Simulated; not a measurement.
# CaZn: a line through a two-coordinate scan

How does the energy of CaZn (Fm-3m, No. 225; 2 atoms in the cell) vary with volume per atom, at c/a of the conventional cell = 0.886?

Method: DFT PBE, scalar-relativistic, plane waves, PAW.

16 further runs of the same task are left out: 16 set aside as unsound or not needed.

### Step 1. The structure to begin with

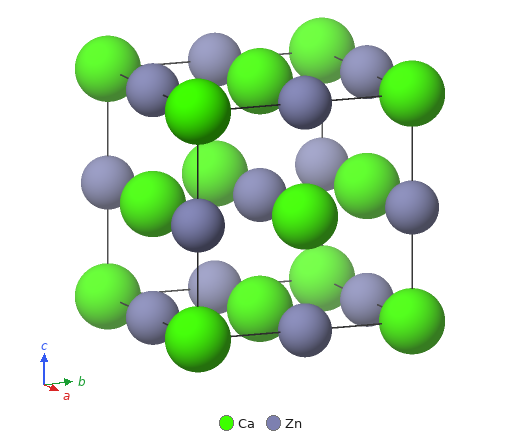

Start, viewed slightly off an axis; calcium green, zinc blue. Atoms on the faces are drawn again on the opposite ones. The cell drawn here is the conventional one.

Coordinates:

```cif
data_structure
_symmetry_space_group_name_H-M 'P 1'
_symmetry_Int_Tables_number 1
_cell_length_a 4.3560
_cell_length_b 4.3560
_cell_length_c 4.3560
_cell_angle_alpha 60.000
_cell_angle_beta 60.000
_cell_angle_gamma 60.000
_cell_volume 58.45
loop_
_atom_site_label
_atom_site_type_symbol
_atom_site_fract_x
_atom_site_fract_y
_atom_site_fract_z
_atom_site_occupancy
Ca1 Ca 0.00000 0.00000 0.00000 1
Zn1 Zn 0.50000 0.50000 0.50000 1
```

It goes back to an entry of the Materials Project, which need not be the stable form.

This cell was relaxed beforehand with the same method: volume 29.22 Å³/atom, gap on the mesh none (metal).

### Step 2. The scan

The energy is mapped over volume and the cell's shape.

First coordinate, volume per atom: 7 values from 25.72 to 32.73 Å³. Second coordinate, c/a of the conventional cell: 7 values from 0.834 to 1.200.

Nothing else is relaxed (symmetry fixes all fractional coordinates). Energies count from the relaxed crystal. Points are written as (first, second).

### Step 3. Grid point (25.72 Å³, 0.886)

File input.yaml:

```yaml
crystal:
  lattice:
    - [0.0, 3.0735802254, 2.7222700057]
    - [3.0735802254, 0.0, 2.7222700057]
    - [3.0735802254, 3.0735802254, 0.0]
  atoms:
    - { symbol: Ca, position: [0.0, 0.0, 0.0] }
    - { symbol: Zn, position: [0.5, 0.5, 0.5] }
basis:
  ecutwfc: 520.0
kpoints:
  mp_grid: { grid: [14, 14, 14] }
hamiltonian:
  xc: pbe
scf:
  occupations: { method: gaussian, width: 0.15 }
output:
  forces: true
  stress: true
  eigenvalues: true
```

On the command line:

```console
$ dft run input.yaml --threads 1 --pin off --max-ram 2048MiB --backend cpu --events-out ev --progress --plain --runs-dir out
```

What it wrote:

```text
Warning: RAYON_NUM_THREADS=1 ignored (pool sized by the plan → 1); use --threads N
Engine: dft, aarch64-unknown-linux-gnu
Pseudopotentials: kind: paw
Pseudopotential: Ca, paw, valence charge 10, recommended cutoff 420 eV (normal), Ca.paw
Pseudopotential: Zn, paw, valence charge 12, recommended cutoff 420 eV (normal), Zn.paw
Functional definition: PBE
  parameter kappa = 0.804
  parameter beta = 0.06672455060314922
  exchange = pbe_x(kappa = kappa, mu = beta*pi^2/3)
  correlation = pbe_c(beta = beta)
Crystal: 2 atoms, lattice volume = 51.434 Å³
Basis set: ecut = 520 eV, 1367 PW (Γ), exchange–correlation on 64×64×72 points (8 copies of the dense FFT grid, shifted against one another)
Bands: 15, of which v1, the nominal top of the filled ones, is band 11 counted from 1 (10 counted from 0)
Symmetry: 16 space group operations
Space group: I4/mmm (ITA 139), of the structure as read, at distance tolerance 3.7e-5 Å
k-points: 244 of 2744
Non-local potential: Ca, projectors of the file, l = 0: 3, l = 1: 2, l = 2: 2
Non-local potential: Zn, projectors of the file, l = 0: 2, l = 1: 2, l = 2: 3, l = 3: 1
PAW form: soft (Blöchl's): semilocal exchange-correlation on the pseudo side does not see the compensation charge
PAW one-centre angular grid: Ca, 110 points (default); XC on 64 Gauss nodes
PAW one-centre angular grid: Zn, 590 points (default); XC on 64 Gauss nodes
Initial density: superposition of atomic densities (neutral atoms: chi_scale 0, normalization atom), corrected by the library's trained network
Initial wavefunctions: pseudopotential atomic-orbital guess
Functional: x = pbe(κ = 0.804, μ = 0.2195149727645171), c = pbe(β = 0.06672455060314922)
SCF iter   1: F=—  HF=-5135.741918 eV  |F-HF|=—  |Δ(HF+E_count)|=         —  Δρ=1.84e-3  dr2=3.05e-3  ethr=1.77e-3  ⟨swp⟩=6.5  Hψ=22339  notcnv=0
preconditioner: auto → Kerker (q_TF=auto, 2.368 Å⁻¹)  [metal: Δε(μ)=0.010 eV  Ē_g=13.310 eV  σ=0.150 eV  W_gap=0.04  n_scr=14 (ndim 8)  ℏωp=23.2 eV  f_vac=0.000  D(μ)=1.31/eV (n_scr^D=12)]
SCF iter   2: F=—  HF=-5135.741950 eV  |F-HF|=—  |Δ(HF+E_count)|=   3.13e-5  Δρ=1.30e-3  dr2=1.33e-3  ethr=1.39e-5  ⟨swp⟩=1.7  Hψ=6137  notcnv=0
SCF iter   3: F=—  HF=-5135.742018 eV  |F-HF|=—  |Δ(HF+E_count)|=   6.85e-5  Δρ=1.10e-3  dr2=5.10e-4  ethr=6.07e-6  ⟨swp⟩=2.0  Hψ=5163  notcnv=0
SCF iter   4: F=—  HF=-5135.741754 eV  |F-HF|=—  |Δ(HF+E_count)|=   2.64e-4  Δρ=1.86e-4  dr2=1.98e-5  ethr=2.32e-6  ⟨swp⟩=2.0  Hψ=5245  notcnv=0
SCF iter   5: F=—  HF=-5135.741761 eV  |F-HF|=—  |Δ(HF+E_count)|=   6.93e-6  Δρ=1.16e-4  dr2=4.46e-6  ethr=9.00e-8  ⟨swp⟩=2.0  Hψ=5340  notcnv=0
SCF iter   6: F=—  HF=-5135.741762 eV  |F-HF|=—  |Δ(HF+E_count)|=   3.61e-7  Δρ=3.33e-5  dr2=5.28e-7  ethr=2.03e-8  ⟨swp⟩=2.6  Hψ=5225  notcnv=0
SCF iter   7: F=-5135.741762 eV  HF=-5135.741762 eV  |F-HF|=7.82e-10  |Δ(HF+E_count)|=   9.46e-8  Δρ=6.45e-6  dr2=2.56e-8  ethr=4.55e-10  ⟨swp⟩=5.9  Hψ=17624  notcnv=0
SCF 1 converged in 7 iterations: F = -5135.741762 eV  dr2 = 2.56e-8
SCF converged after 7 iterations
Free energy (F): -5135.741762 eV
Harris-Foulkes:  -5135.741762 eV  (|F-HF|=7.82e-10)
Internal energy: -5135.726999 eV  (E = F + TS)
E sigma→0 (E₀):  -5135.734380 eV
Entropy (-TS):   -0.014763 eV (-7.381 meV/atom)
Fermi energy:    7.127625 eV
--- Per-component energies (eV) ---
  E_band       = -142.672549
  E_kinetic    = 409.714947
  E_local      = -2625.523507  (includes V_loc(G=0)·N_el)
  E_nonlocal   = 672.818018
  E_hartree    = 1038.411215
  E_xc         = -274.930883
  E_vxc        = -223.536235  (∫ρ·V_xc dr)
  E_paw        = -2681.128407  (= ΣΔE_a)
  E_vpaw       = -452.964233  (= ΣTr[D̂ρ^β])
  E_aug_tail   = 0.000014  (compensation charges beyond the density's cutoff)
  E_ewald      = -1675.088397
  E_smearing   = -0.014763  (= −TS)
  E_closure    = -0.000000  (closes the sum)
  Σ components = -5135.741762   (vs F -5135.741762, Δ=0.00e0)
--- Forces (eV/Å), atoms counted from 1 ---
  atom   1  Ca     0.00000000     0.00000000     0.00000000
  atom   2  Zn     0.00000000    -0.00000000    -0.00000000
  max |Σ_I F_I| component: 7.44e-29 eV/Å
--- Stress (GPa, compression-positive) ---
        0.508649      -0.000000       0.000000
       -0.000000       0.508649       0.000000
        0.000000       0.000000      15.324615
  P = ⅓ Tr σ = 5.4473 GPa (54.473 kbar)
--- Band table (eV; the first three rows and the last of 244) ---
  k-point 0: bands = ["-34.0375", "-15.1057", "-15.0128", "-15.0128", "-0.3978", "-0.3094", "-0.3094", "-0.2296", "-0.1570", "0.7787", "9.6401", "9.6401", "10.2324", "10.3819", "10.6887"]
  k-point 1: bands = ["-34.0371", "-15.1083", "-15.0154", "-15.0138", "-0.3923", "-0.3071", "-0.3060", "-0.2269", "-0.1565", "0.8504", "9.4842", "9.5946", "10.1331", "10.2425", "10.4768"]
  k-point 2: bands = ["-34.0362", "-15.1162", "-15.0221", "-15.0167", "-0.3773", "-0.3010", "-0.2966", "-0.2189", "-0.1549", "1.0641", "8.9165", "9.3290", "9.7974", "10.1908", "10.3763"]
  k-point 243: bands = ["-34.0267", "-15.1882", "-15.0577", "-15.0577", "-0.3947", "-0.2310", "-0.2034", "-0.2034", "-0.1714", "3.5685", "6.6769", "8.0836", "8.8763", "8.8763", "11.3854"]
```

Run time: 11 s. Hardware: 1 thread of Arm Neoverse V2, shared host; peak memory 0.49 GiB.

On the map this point reads 138 meV/atom.

### Step 4. Point (26.89 Å³, 0.886)

input.yaml, as its differences from that of step 3:

```diff
@@ -2,5 +2,5 @@
   lattice:
-    - [0.0, 3.0735802254, 2.7222700057]
-    - [3.0735802254, 0.0, 2.7222700057]
-    - [3.0735802254, 3.0735802254, 0.0]
+    - [0.0, 3.1194244037, 2.7628741944]
+    - [3.1194244037, 0.0, 2.7628741944]
+    - [3.1194244037, 3.1194244037, 0.0]
   atoms:
```

On the command line:

```console
$ dft run input.yaml --threads 1 --pin off --max-ram 2048MiB --backend cpu --events-out ev --progress --plain --runs-dir out
```

What it wrote:

```text
Warning: RAYON_NUM_THREADS=1 ignored (pool sized by the plan → 1); use --threads N
[... 9 set-up lines as earlier in the session ...]
Crystal: 2 atoms, lattice volume = 53.770 Å³
Basis set: ecut = 520 eV, 1447 PW (Γ), exchange–correlation on 64×64×72 points (8 copies of the dense FFT grid, shifted against one another)
Bands: 15, of which v1, the nominal top of the filled ones, is band 11 counted from 1 (10 counted from 0)
[... 1 set-up line as earlier in the session ...]
Space group: I4/mmm (ITA 139), of the structure as read, at distance tolerance 3.8e-5 Å
k-points: 244 of 2744
[... 8 set-up lines as earlier in the session ...]
SCF iter   1: F=—  HF=-5135.807325 eV  |F-HF|=—  |Δ(HF+E_count)|=         —  Δρ=1.68e-3  dr2=2.61e-3  ethr=1.77e-3  ⟨swp⟩=6.4  Hψ=21947  notcnv=0
preconditioner: auto → Kerker (q_TF=auto, 2.351 Å⁻¹)  [metal: Δε(μ)=0.016 eV  Ē_g=13.238 eV  σ=0.150 eV  W_gap=0.06  n_scr=14 (ndim 8)  ℏωp=22.6 eV  f_vac=0.000  D(μ)=1.32/eV (n_scr^D=12)]
SCF iter   2: F=—  HF=-5135.807383 eV  |F-HF|=—  |Δ(HF+E_count)|=   5.84e-5  Δρ=1.19e-3  dr2=1.18e-3  ethr=1.19e-5  ⟨swp⟩=1.8  Hψ=6317  notcnv=0
SCF iter   3: F=—  HF=-5135.807399 eV  |F-HF|=—  |Δ(HF+E_count)|=   1.60e-5  Δρ=8.73e-4  dr2=3.40e-4  ethr=5.38e-6  ⟨swp⟩=2.0  Hψ=5215  notcnv=0
SCF iter   4: F=—  HF=-5135.807227 eV  |F-HF|=—  |Δ(HF+E_count)|=   1.72e-4  Δρ=1.78e-4  dr2=1.71e-5  ethr=1.54e-6  ⟨swp⟩=2.0  Hψ=5257  notcnv=0
SCF iter   5: F=—  HF=-5135.807232 eV  |F-HF|=—  |Δ(HF+E_count)|=   5.31e-6  Δρ=9.48e-5  dr2=3.22e-6  ethr=7.76e-8  ⟨swp⟩=2.0  Hψ=5261  notcnv=0
SCF iter   6: F=—  HF=-5135.807233 eV  |F-HF|=—  |Δ(HF+E_count)|=   9.55e-7  Δρ=2.45e-5  dr2=3.23e-7  ethr=1.46e-8  ⟨swp⟩=3.0  Hψ=5370  notcnv=0
SCF iter   7: F=-5135.807233 eV  HF=-5135.807233 eV  |F-HF|=3.22e-9  |Δ(HF+E_count)|=   2.19e-8  Δρ=6.80e-6  dr2=2.24e-8  ethr=4.55e-10  ⟨swp⟩=5.3  Hψ=16459  notcnv=0
SCF 1 converged in 7 iterations: F = -5135.807233 eV  dr2 = 2.24e-8
SCF converged after 7 iterations
Free energy (F): -5135.807233 eV
Harris-Foulkes:  -5135.807233 eV  (|F-HF|=3.22e-9)
Internal energy: -5135.792304 eV  (E = F + TS)
E sigma→0 (E₀):  -5135.799769 eV
Entropy (-TS):   -0.014930 eV (-7.465 meV/atom)
Fermi energy:    6.721071 eV
--- Per-component energies (eV) ---
  E_band       = -151.892549
  E_kinetic    = 408.771813
  E_local      = -2665.162297  (includes V_loc(G=0)·N_el)
  E_nonlocal   = 672.981305
  E_hartree    = 1053.940905
  E_xc         = -274.463488
  E_vxc        = -222.909971  (∫ρ·V_xc dr)
  E_paw        = -2681.389857  (= ΣΔE_a)
  E_vpaw       = -453.450133  (= ΣTr[D̂ρ^β])
  E_aug_tail   = 0.000013  (compensation charges beyond the density's cutoff)
  E_ewald      = -1650.470698
  E_smearing   = -0.014930  (= −TS)
  E_closure    = -0.000000  (closes the sum)
  Σ components = -5135.807233   (vs F -5135.807233, Δ=0.00e0)
--- Forces (eV/Å), atoms counted from 1 ---
  atom   1  Ca    -0.00000000     0.00000000     0.00000000
  atom   2  Zn     0.00000000     0.00000000     0.00000000
  max |Σ_I F_I| component: 4.89e-29 eV/Å
--- Stress (GPa, compression-positive) ---
       -0.801441       0.000000       0.000000
        0.000000      -0.801441       0.000000
        0.000000       0.000000      12.390271
  P = ⅓ Tr σ = 3.5958 GPa (35.958 kbar)
--- Band table (eV; the first three rows and the last of 244) ---
  k-point 0: bands = ["-34.5707", "-15.6224", "-15.5458", "-15.5458", "-0.7368", "-0.6527", "-0.6527", "-0.5809", "-0.5143", "0.5008", "9.1811", "9.1811", "9.7495", "9.8800", "10.1592"]
  k-point 1: bands = ["-34.5705", "-15.6245", "-15.5479", "-15.5467", "-0.7320", "-0.6507", "-0.6497", "-0.5786", "-0.5138", "0.5695", "9.0286", "9.1364", "9.6509", "9.7477", "9.9602"]
  k-point 2: bands = ["-34.5697", "-15.6310", "-15.5535", "-15.5491", "-0.7190", "-0.6453", "-0.6415", "-0.5716", "-0.5125", "0.7742", "8.4696", "8.8782", "9.3150", "9.7018", "9.8794"]
  k-point 243: bands = ["-34.5622", "-15.6913", "-15.5834", "-15.5834", "-0.7374", "-0.5791", "-0.5583", "-0.5583", "-0.5289", "3.2076", "6.2446", "7.6957", "8.3877", "8.3877", "10.8330"]
```

Wall time 13 s (1 thread of Arm Neoverse V2, shared host); peak memory 0.5 GiB.

Energy on the map's scale: 105 meV/atom.

(Part 1 of 2 ends here.)
